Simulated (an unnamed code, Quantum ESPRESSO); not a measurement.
# Ta (Im-3m): what goes wrong in a phonon run

Wanted: the program's answer to mistakes in the inputs for Ta (Im-3m).

Calculated with Quantum ESPRESSO 7.5; DFT PBE, scalar-relativistic, plane waves, PseudoDojo norm-conserving pseudopotentials.

**1. The starting structure**

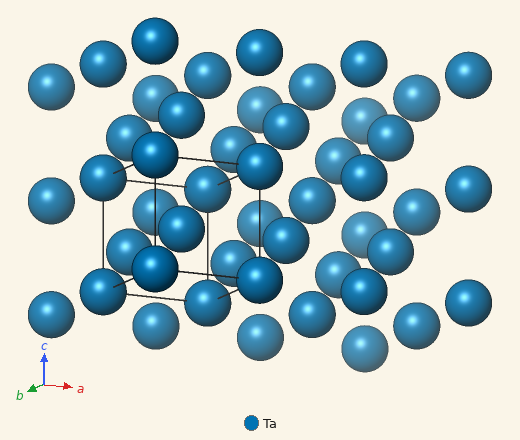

The cell as given, from a free direction (tantalum blue). 3×2×2 cells are drawn. This picture shows the conventional cell, with its axes. Some periodic images of atoms are drawn too.

**2. Self-consistent run for the response**

Perturbation theory inherits every error of the wavefunctions, so the threshold is set near the limit of the arithmetic. Occupations are smeared.

scf.in

```
&control
   calculation = 'scf'
   prefix = 'x'
   outdir = './tmp'
   pseudo_dir = './pseudo'
   tprnfor = .true.
   tstress = .true.
/
&system
   ibrav = 0
   nat = 1
   ntyp = 1
   ecutwfc = 58.0
   occupations = 'smearing'
   smearing = 'gaussian'
   degauss = 0.02
/
&electrons
   conv_thr = 1.0d-12
   mixing_beta = 0.7
   electron_maxstep = 100
/
ATOMIC_SPECIES
 Ta    180.9479  Ta.upf
CELL_PARAMETERS angstrom
     1.659832312    1.659832312    1.659832312
    -1.659832312    1.659832312    1.659832312
    -1.659832312   -1.659832312    1.659832312
ATOMIC_POSITIONS crystal
 Ta     0.000000000   0.000000000   0.000000000
K_POINTS automatic
 16 16 16 0 0 0
```

Started as:

```
OMP_NUM_THREADS=1 mpirun -n 4 pw.x -nk 4 -in scf.in > scf.out
```

The log of the run:

```text
[banners, grids, parts of the stress and lines that vanish by symmetry left out]
Program PWSCF v.7.5
     Message from routine setup:
     using ibrav=0 with symmetry is DISCOURAGED, use correct ibrav instead
[...]
kinetic-energy cutoff     =      58.0000  Ry
     charge density cutoff     =     232.0000  Ry
     scf convergence threshold =      1.0E-12
[...]
Exchange-correlation= PBE
                           (   1   4   3   4   0   0   0)
[...]
48 Sym. Ops., with inversion, found
[...]
number of k points=   145  Gaussian smearing, width (Ry)=  0.0200
[...]
End of self-consistent calculation
[...]
the Fermi energy is    18.1411 ev
!    total energy              =    -130.20902237 Ry
[...]
convergence has been achieved in   8 iterations
[...]
atom    1 type  1   force =     0.00000000    0.00000000    0.00000000
     Total force =     0.000000     Total SCF correction =     0.000000
[...]
total   stress  (Ry/bohr**3)                   (kbar)     P=        2.49
[...]
XML data file, charge density, pseudopotentials, collected wavefunctions

   JOB DONE.
```

Run time: 6.8 s. Hardware: 4 MPI ranks of Arm Neoverse V1, shared host.

Numbers from this step:

* volume per atom: 18.29 Å³
* pressure: 0.2490 GPa

The cell stands at 0.25 GPa, close enough for stiff modes, while soft ones can move.

**3. Phonons on a q mesh**

Linear response treats each wavevector in the unit cell, with no supercell; the 4×4×4 mesh fixes the range of the force constants to be had. The change of the potential is kept for the electron-phonon matrix elements.

ph.in

```
phonons
&inputph
   prefix = 'x'
   outdir = './tmp'
   fildyn = 'x.dyn'
   tr2_ph = 1.0d-18
   alpha_mix(1) = 0.4
   nmix_ph = 8
   ldisp = .true.
   nq1 = 4
   nq2 = 4
   nq3 = 4
   electron_phonon = 'interpolated'
   fildvscf = 'dvscf'
   el_ph_sigma = 0.005
   el_ph_nsigma = 10
/
```

Started as:

```
OMP_NUM_THREADS=1 mpirun -n 4 ph.x -nk 4 -in ph.in > ph.out
```

The log of the run:

```text
[banners, grids, parts of the stress and lines that vanish by symmetry left out]
[banner, memory and clock lines left out]
Program PHONON v.7.5

     ./tmp/x.save/

     IMPORTANT: XC functional enforced from input :
     Exchange-correlation= PBE
                           (   1   4   3   4   0   0   0)
     Any further DFT definition will be discarded
     Please, verify this is what you really want

     G-vector sticks info

     Reading collected, re-writing distributed wavefunctions in ./tmp/

     Dynamical matrices for ( 4, 4, 4)  uniform grid of q-points
     (   8 q-points):
       N         xq(1)         xq(2)         xq(3)
       1   0.000000000   0.000000000   0.000000000
       2   0.000000000  -0.216506351   0.216506351
[...]
Number and degeneracy of irreps per q-point
       N         xq(1)         xq(2)         xq(3)   N irreps
       1   0.000000000   0.000000000   0.000000000       1
        3
       2   0.000000000  -0.216506351   0.216506351       3
     No degeneracy
[...]
No degeneracy
[...]
No degeneracy
[...]
1   2
[...]
No degeneracy
       7   0.433012702  -0.433012702   0.433012702       1
        3
       8   0.000000000   0.000000000  -0.866025404       1
        3

     Saving dvscf to file. Distribute only q points, not irreducible representations.

     Calculation of q =    0.0000000   0.0000000   0.0000000

     phonons

     bravais-lattice index     =            0
     lattice parameter (alat)  =       5.4328  a.u.
     unit-cell volume          =     123.4381 (a.u.)^3
     number of atoms/cell      =            1
     number of atomic types    =            1
     kinetic-energy cut-off    =      58.0000  Ry
     charge density cut-off    =     232.0000  Ry
     convergence threshold     =      1.0E-18
     beta                      =       0.4000
     number of iterations used =            8
     Exchange-correlation= PBE
                           (   1   4   3   4   0   0   0)

     celldm(1)=    5.43280  celldm(2)=    0.00000  celldm(3)=    0.00000
     celldm(4)=    0.00000  celldm(5)=    0.00000  celldm(6)=    0.00000

     crystal axes: (cart. coord. in units of alat)
               a(1) = (  0.5774  0.5774  0.5774 )
               a(2) = ( -0.5774  0.5774  0.5774 )
               a(3) = ( -0.5774 -0.5774  0.5774 )

     reciprocal axes: (cart. coord. in units 2 pi/alat)
               b(1) = (  0.8660  0.0000  0.8660 )
               b(2) = ( -0.8660  0.8660  0.0000 )
               b(3) = (  0.0000 -0.8660  0.8660 )

     Atoms inside the unit cell:

     Cartesian axes

     site n.  atom      mass           positions (alat units)
        1  Ta    180.9479   tau(    1) = (    0.00000    0.00000    0.00000  )

     Computing dynamical matrix for
                    q = (   0.0000000   0.0000000   0.0000000 )

     49 Sym.Ops. (with q -> -q+G )

     G cutoff =  173.4505  (   7395 G-vectors)     FFT grid: ( 27, 27, 27)

     number of k points=   145  Gaussian smearing, width (Ry)=  0.0200

     PseudoPot. # 1 for Ta read from file:
     ./pseudo/Ta.upf
     Pseudo is Norm-conserving + core correction, Zval = 13.0

     Mode symmetry, O_h (m-3m)  point group:

     Atomic displacements:
     There are    1 irreducible representations

     Representation     1      3 modes -  To be done

     Alpha used in Ewald sum =   2.3000

     Representation #   1 modes #   1   2   3

     Self-consistent Calculation
      iter #   1   av.it.:   7.2
      thresh= 1.000E-02 alpha_mix =  0.400 |ddv_scf|^2 =  3.929E-06
      iter #   2   av.it.:  10.0
      thresh= 1.982E-04 alpha_mix =  0.400 |ddv_scf|^2 =  4.893E-07
[...]
End of self-consistent calculation

     Convergence has been achieved

     Number of q in the star =    1
     List of q in the star:
[...]
Diagonalizing the dynamical matrix

     q = (    0.000000000   0.000000000   0.000000000 )

 **************************************************************************
     freq (    1) =       0.023255 [THz] =       0.775699 [cm-1]
     freq (    2) =       0.023255 [THz] =       0.775699 [cm-1]
     freq (    3) =       0.023255 [THz] =       0.775699 [cm-1]
 **************************************************************************

     Mode symmetry, O_h (m-3m)  point group:

     freq (   1-   3) =          0.8  [cm-1]   --> T_1u G_15  G_4- I
     Electron-phonon interaction  ...

     [... narrower broadenings left out ...]
     Gaussian Broadening:   0.020 Ry, ngauss=   0
     DOS =  9.152766 states/spin/Ry/Unit Cell at Ef= 18.146478 eV
     lambda(    1)=  0.0000   gamma=    0.00 GHz
     lambda(    2)=  0.0000   gamma=    0.00 GHz
     lambda(    3)=  0.0000   gamma=    0.00 GHz
     [... wider broadenings left out ...]

     Number of q in the star =    1
     List of q in the star:
[...]
Calculation of q =    0.0000000  -0.2165064   0.2165064
     [... set-up and bands at k+q left out ...]

     Mode symmetry, C_2v (mm2)  point group:

     Atomic displacements:
     There are    3 irreducible representations

     Representation     1      1 modes -  To be done

[...]
Message from routine init_vloc:
     Interpolation table for Vloc re-allocated

     Alpha used in Ewald sum =   2.3000

     Representation #   1 mode #   1

     Self-consistent Calculation

[...]
[... iterations left out ...]
[...]
End of self-consistent calculation

     Convergence has been achieved

     Representation #   2 mode #   2

[...]
[... iterations left out ...]
[...]
Convergence has been achieved

[...]
Convergence has been achieved

[...]
Diagonalizing the dynamical matrix

     q = (    0.000000000  -0.216506351   0.216506351 )

[...]
freq (    1) =       1.740905 [THz] =      58.070324 [cm-1]
     freq (    2) =       2.311857 [THz] =      77.115255 [cm-1]
     freq (    3) =       3.398254 [THz] =     113.353560 [cm-1]
[...]
Mode symmetry, C_2v (mm2)  point group:

     freq (   1-   1) =         58.1  [cm-1]   --> B_1  D_3  S_3
     freq (   2-   2) =         77.1  [cm-1]   --> B_2  D_4  S_4
     freq (   3-   3) =        113.4  [cm-1]   --> A_1  D_1  S_1
     Electron-phonon interaction  ...

     [... narrower broadenings left out ...]
     Gaussian Broadening:   0.020 Ry, ngauss=   0
     DOS =  9.152766 states/spin/Ry/Unit Cell at Ef= 18.146478 eV
     lambda(    1)=  0.4182   gamma=   11.08 GHz
     lambda(    2)=  0.1973   gamma=    9.22 GHz
     lambda(    3)=  0.2730   gamma=   27.55 GHz
     [... wider broadenings left out ...]

[...]
[... set-up and bands at k+q left out ...]

     Mode symmetry, D_2h (mmm)  point group:

[...]
Convergence has been achieved

[...]
Convergence has been achieved

[...]
Convergence has been achieved

[...]
q = (    0.000000000   0.433012702  -0.433012702 )

[...]
freq (    1) =       2.613339 [THz] =      87.171608 [cm-1]
     freq (    2) =       4.103337 [THz] =     136.872575 [cm-1]
     freq (    3) =       4.286030 [THz] =     142.966567 [cm-1]
[...]
Mode symmetry, D_2h (mmm)  point group:

     freq (   1-   1) =         87.2  [cm-1]   --> B_2u
     freq (   2-   2) =        136.9  [cm-1]   --> B_3u
     freq (   3-   3) =        143.0  [cm-1]   --> B_1u
[...]
lambda(    1)=  0.3527   gamma=   21.05 GHz
     lambda(    2)=  0.5712   gamma=   84.06 GHz
     lambda(    3)=  0.1230   gamma=   19.75 GHz
[...]
Mode symmetry, C_s (m)     point group:

[...]
Convergence has been achieved

[...]
Convergence has been achieved

[...]
Convergence has been achieved

[...]
q = (   -0.216506351   0.649519053  -0.433012702 )

[...]
freq (    1) =       2.717185 [THz] =      90.635534 [cm-1]
     freq (    2) =       3.094630 [THz] =     103.225750 [cm-1]
     freq (    3) =       4.388194 [THz] =     146.374401 [cm-1]
[...]
Mode symmetry, C_s (m)     point group:

     freq (   1-   1) =         90.6  [cm-1]   --> A'
     freq (   2-   2) =        103.2  [cm-1]   --> A''
     freq (   3-   3) =        146.4  [cm-1]   --> A'
[...]
lambda(    1)=  0.3576   gamma=   23.08 GHz
     lambda(    2)=  0.3688   gamma=   30.87 GHz
     lambda(    3)=  0.2171   gamma=   36.54 GHz
[...]
Mode symmetry, C_4v (4mm)  point group:

[...]
Convergence has been achieved

     Representation #   2 modes #   2   3

[...]
Convergence has been achieved

[...]
q = (    0.000000000   0.000000000   0.433012702 )

[...]
freq (    1) =       3.197076 [THz] =     106.642977 [cm-1]
     freq (    2) =       3.197076 [THz] =     106.642977 [cm-1]
     freq (    3) =       4.195792 [THz] =     139.956542 [cm-1]
[...]
Mode symmetry, C_4v (4mm)  point group:

     freq (   1-   2) =        106.6  [cm-1]   --> E    G_5 D_5
     freq (   3-   3) =        140.0  [cm-1]   --> A_1  G_1 D_1
[...]
lambda(    1)=  0.3257   gamma=   29.10 GHz
     lambda(    2)=  0.3262   gamma=   29.14 GHz
     lambda(    3)=  0.2614   gamma=   40.22 GHz
[...]
Mode symmetry, C_2v (mm2)  point group:

[...]
Convergence has been achieved

     Representation #   2 mode #   2

[...]
Convergence has been achieved

     Representation #   3 mode #   3

[...]
Convergence has been achieved

[...]
q = (    0.000000000   0.649519053  -0.216506351 )

[...]
freq (    1) =       3.366264 [THz] =     112.286465 [cm-1]
     freq (    2) =       4.233330 [THz] =     141.208686 [cm-1]
     freq (    3) =       4.583836 [THz] =     152.900324 [cm-1]
[...]
Mode symmetry, C_2v (mm2)  point group:

     freq (   1-   1) =        112.3  [cm-1]   --> A_1  D_1  S_1
     freq (   2-   2) =        141.2  [cm-1]   --> B_2  D_4  S_4
     freq (   3-   3) =        152.9  [cm-1]   --> B_1  D_3  S_3
[...]
lambda(    1)=  0.4354   gamma=   43.12 GHz
     lambda(    2)=  0.3122   gamma=   48.90 GHz
     lambda(    3)=  0.0884   gamma=   16.23 GHz
[...]
Calculation of q =    0.4330127  -0.4330127   0.4330127
     [... set-up and bands at k+q left out ...]

     Mode symmetry, T_d (-43m)  point group:

     Atomic displacements:
     There are    1 irreducible representations

     Representation     1      3 modes -  To be done

     Alpha used in Ewald sum =   2.3000

     Representation #   1 modes #   1   2   3

     Self-consistent Calculation

[...]
[... iterations left out ...]
[...]
End of self-consistent calculation

     Convergence has been achieved

[...]
Diagonalizing the dynamical matrix

     q = (    0.433012702  -0.433012702   0.433012702 )

[...]
freq (    1) =       3.591398 [THz] =     119.796129 [cm-1]
     freq (    2) =       3.591398 [THz] =     119.796129 [cm-1]
     freq (    3) =       3.591398 [THz] =     119.796129 [cm-1]
[...]
Mode symmetry, T_d (-43m)  point group:

     freq (   1-   3) =        119.8  [cm-1]   --> T_2  G_15 P_4
     Electron-phonon interaction  ...

     [... narrower broadenings left out ...]
     Gaussian Broadening:   0.020 Ry, ngauss=   0
     DOS =  9.152766 states/spin/Ry/Unit Cell at Ef= 18.146478 eV
     lambda(    1)=  0.4909   gamma=   55.35 GHz
     lambda(    2)=  0.4853   gamma=   54.70 GHz
     lambda(    3)=  0.4838   gamma=   54.55 GHz
     [... wider broadenings left out ...]

[...]
Calculation of q =    0.0000000   0.0000000  -0.8660254
     [... set-up and bands at k+q left out ...]

     Mode symmetry, O_h (m-3m)  point group:

     Atomic displacements:
     There are    1 irreducible representations

     Representation     1      3 modes -  To be done

     Alpha used in Ewald sum =   2.3000

     Representation #   1 modes #   1   2   3

     Self-consistent Calculation

      iter #   1   av.it.:   7.7
      thresh= 1.000E-02 alpha_mix =  0.400 |ddv_scf|^2 =  2.706E-05

      [... iterations left out ...]
      iter #   9   av.it.:  11.1
      thresh= 1.151E-09 alpha_mix =  0.400 |ddv_scf|^2 =  5.879E-19

     End of self-consistent calculation

     Convergence has been achieved

     Number of q in the star =    1
     List of q in the star:
          1   0.000000000   0.000000000  -0.866025404

     Diagonalizing the dynamical matrix

     q = (    0.000000000   0.000000000  -0.866025404 )

 **************************************************************************
     freq (    1) =       4.847448 [THz] =     161.693449 [cm-1]
     freq (    2) =       4.847448 [THz] =     161.693449 [cm-1]
     freq (    3) =       4.847448 [THz] =     161.693449 [cm-1]
 **************************************************************************

     Mode symmetry, O_h (m-3m)  point group:

     freq (   1-   3) =        161.7  [cm-1]   --> T_1u G_15  G_4-
     Electron-phonon interaction  ...

     [... narrower broadenings left out ...]
     Gaussian Broadening:   0.020 Ry, ngauss=   0
     DOS =  9.152766 states/spin/Ry/Unit Cell at Ef= 18.146478 eV
     lambda(    1)=  0.1084   gamma=   22.26 GHz
     lambda(    2)=  0.1083   gamma=   22.24 GHz
     lambda(    3)=  0.1130   gamma=   23.21 GHz
     [... wider broadenings left out ...]

     Number of q in the star =    1
     List of q in the star:
          1   0.000000000   0.000000000  -0.866025404


[key lines of the parts left out:]
the Fermi energy is    18.1411 ev
```

The job ended after 43 min (4 MPI ranks).

This step gave:

```yaml
largest_acoustic_frequency_at_the_zone_centre_before_the_sum_rule: 0.78 cm⁻¹
lowest_mode_on_the_q_mesh_acoustic_ones_at_the_zone_centre_apart: 58.07 cm⁻¹
```

Frequencies (cm⁻¹) at each irreducible wavevector; negative means imaginary. Frequencies by wavevector:

```
  q (fractions)  star  mode 1  mode 2  mode 3
          0 0 0     1    0.78    0.78    0.78
       0 0 0.25    12   58.07   77.12   113.3
       0 0 -0.5     6   87.17   136.9     143
    0 0.25 -0.5    24   90.64   103.2   146.4
 0.25 0.25 0.25     6   106.6   106.6     140
 0.25 0.25 -0.5    12   112.3   141.2   152.9
0.25 -0.25 0.25     2   119.8   119.8   119.8
 -0.5 -0.5 -0.5     1   161.7   161.7   161.7
```

Couplings of single modes at a Gaussian broadening of 0.02 Ry, as ph.x prints them; it sets λ to zero for modes under 20 cm⁻¹. Mode couplings:

```
  q (fractions)  mode  frequency (cm⁻¹)       λ  linewidth γ (GHz)
       0 0 0.25     1             58.07  0.4182              11.08
       0 0 0.25     2             77.12  0.1973               9.22
       0 0 0.25     3             113.3   0.273              27.55
       0 0 -0.5     1             87.17  0.3527              21.05
       0 0 -0.5     2             136.9  0.5712              84.06
       0 0 -0.5     3               143   0.123              19.75
    0 0.25 -0.5     1             90.64  0.3576              23.08
    0 0.25 -0.5     2             103.2  0.3688              30.87
    0 0.25 -0.5     3             146.4  0.2171              36.54
 0.25 0.25 0.25     1             106.6  0.3257               29.1
 0.25 0.25 0.25     2             106.6  0.3262              29.14
 0.25 0.25 0.25     3               140  0.2614              40.22
 0.25 0.25 -0.5     1             112.3  0.4354              43.12
 0.25 0.25 -0.5     2             141.2  0.3122               48.9
 0.25 0.25 -0.5     3             152.9  0.0884              16.23
0.25 -0.25 0.25     1             119.8  0.4909              55.35
0.25 -0.25 0.25     2             119.8  0.4853               54.7
0.25 -0.25 0.25     3             119.8  0.4838              54.55
 -0.5 -0.5 -0.5     1             161.7  0.1084              22.26
 -0.5 -0.5 -0.5     2             161.7  0.1083              22.24
 -0.5 -0.5 -0.5     3             161.7   0.113              23.21
```

The acoustic modes at Γ come out as far as 0.8 cm⁻¹ from zero, where they should vanish, a small numerical error.

**4. Response at one wavevector: a misspelt key**

It starts from a fresh copy of the ground state of step 2.

ph.in

```
phonons
&inputph
   prefix = 'x'
   outdir = './tmp'
   fildyn = 'b.dyn'
   tr2_ph = 1.0d-18
   alpha_mix(1) = 0.4
   nmix_ph = 8
   tr2ph = 1.0d-14
/
0.433012701892 -0.433012701892 0.866025403784
```

The log of the run:

```text
[banner, memory and clock lines left out]
Program PHONON v.7.5

 %%%%%%%%%%%%%%%%%%%%%%%%%%%%%%%%%%%%%%%%%%%%%%%%%%%%%%%%%%%%%%%%%%%%%%%%%%%%%%
     Error in routine  read_namelists (1):
      bad line in namelist &inputph: "   tr2ph = 1.0d-14" (error could be in the previous line)
 %%%%%%%%%%%%%%%%%%%%%%%%%%%%%%%%%%%%%%%%%%%%%%%%%%%%%%%%%%%%%%%%%%%%%%%%%%%%%%

     stopping ...
```

Run time: 0.52 s. Hardware: 4 MPI ranks.

The program refused the input: “Error in routine read_namelists (1): bad line in namelist &inputph: " tr2ph = 1.0d-14" (error could be in the previous line)”.

The fault: a misspelt key.

The parser knows a fixed set of names; the spelling has to be mended.

**5. Response at one wavevector: too few response iterations**

A fault is put into the input on purpose.

It starts from a fresh copy of the ground state of step 2.

Changes to ph.in since step 4:

```diff
@@ -8,3 +8,3 @@
    nmix_ph = 8
-   tr2ph = 1.0d-14
+   niter_ph = 3
 /
```

The log of the run:

```text
[banners, grids, parts of the stress and lines that vanish by symmetry left out]
[banner, memory and clock lines left out]
Program PHONON v.7.5

[...]
Exchange-correlation= PBE
                           (   1   4   3   4   0   0   0)
[...]
kinetic-energy cutoff     =      58.0000  Ry
     charge density cutoff     =     232.0000  Ry
     Exchange-correlation= PBE
                           (   1   4   3   4   0   0   0)
[...]
48 Sym. Ops., with inversion, found
[...]
number of k points=  1242  Gaussian smearing, width (Ry)=  0.0200
[...]
End of band structure calculation
[...]
the Fermi energy is    18.1411 ev
[...]
kinetic-energy cut-off    =      58.0000  Ry
     charge density cut-off    =     232.0000  Ry
     convergence threshold     =      1.0E-18
[...]
Exchange-correlation= PBE
                           (   1   4   3   4   0   0   0)
[...]
q = (   0.4330127  -0.4330127   0.8660254 )
      9 Sym.Ops. (with q -> -q+G )
     G cutoff =  173.4505  (   7395 G-vectors)     FFT grid: ( 27, 27, 27)
     number of k points=  1242  Gaussian smearing, width (Ry)=  0.0200
[...]
Mode symmetry, D_2h (mmm)  point group:
[...]
Representation #   1 mode #   1
[...]
End of self-consistent calculation

     No convergence has been achieved
```

Run time: 39 s. Hardware: 4 MPI ranks.

The run stopped without converging: “No convergence has been achieved”.

The fault: too few response iterations.

The loop was cut before tr2_ph was met; niter_ph has to be raised, or the run recovered.

**6. Summary of results**

```yaml
a_misspelt_key_ph_x: refused: Error in routine read_namelists (1): bad line in namelist &inputph: " tr2ph = 1.0d-14" (error could be in the previous line)
too_few_response_iterations_ph_x: not converged: No convergence has been achieved
```

In words: An error message ends the chain for a misspelt key. With too few response iterations the run ends without a converged result.

[Host names and launcher messages were left out of these logs when they were recorded.]

[Logs are printed without paths, hosts, clocks, repeated set-up lines and the standing remarks that a program may print on its own settings, such as how far it seeks lower states.]

[Hosts, paths, dates, database ids (printed as entryN), source tags and the programs' standing remarks are cut or masked in the printed files.]
